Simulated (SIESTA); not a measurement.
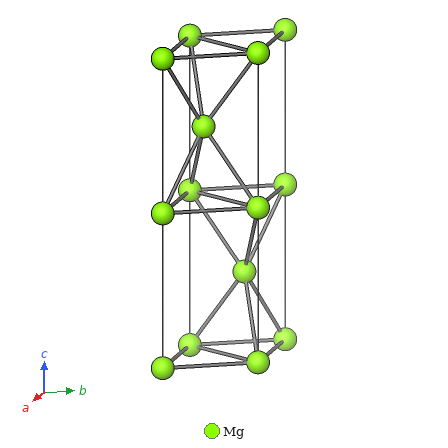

System: Mg, space group P6_3/mmc (No. 194). The picture shows the conventional cell.

The given structure:
```yaml
crystal:
  lattice:
    - [3.17683, 0.00000, 0.00000]
    - [-1.58841, 2.75121, 0.00000]
    - [0.00000, 0.00000, 10.31886]
  atoms:
    - { symbol: Mg, position: [0.66667, 0.33333, 0.75000] }
    - { symbol: Mg, position: [0.00000, 0.00000, 0.50000] }
    - { symbol: Mg, position: [0.33333, 0.66667, 0.25000] }
    - { symbol: Mg, position: [0.00000, 0.00000, 0.00000] }
```

Method: DFT in numerical atomic orbitals with pseudopotentials, no spin polarisation; energies at scaled volumes of the given cell, shape and fractions fixed, counted from the fit's minimum, third-order Birch-Murnaghan fit (SIESTA 5.4.2). Level: BLYP with D3(BJ).

```tsv
setting	value
k mesh	10×10×3
occupations	Fermi–Dirac
smearing width	0.05 eV
potentials	PseudoDojo 0.4 standard, converted to PSML
program settings	basis DZP, mesh cutoff 800 Ry
```

What does the calculation give for the energy against volume? The volume takes the values 21.19, 21.65, 22.10, 22.55, 23.00, 23.45, 23.90 Å³/atom.

A third-order Birch–Murnaghan fit gives V0 = 22.24 Å³/atom, B0 = 34.4 GPa and B′ = 4.3. The energy is 5.79 meV/atom at volume 21.19 Å³/atom and 11.67 meV/atom at 23.90 Å³/atom; the lowest computed point is at volume 22.10 Å³/atom (0.10 meV/atom).

| volume (Å³/atom) | energy (meV/atom) |
| --- | --- |
| 21.19 | 5.79 |
| 21.65 | 1.81 |
| 22.10 | 0.10 |
| 22.55 | 0.43 |
| 23.00 | 2.60 |
| 23.45 | 6.40 |
| 23.90 | 11.67 |

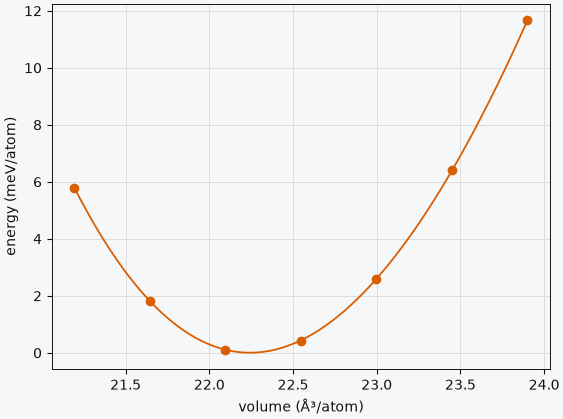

Note: shape and atomic fractions are frozen while scaling, which makes layered, chain and framework solids too stiff.

Run time: the BLYP+D3(BJ) equation of state behind this (4 atoms in its input) took 3 min on one thread of Arm Neoverse V2. The host was shared, so the time is rough.
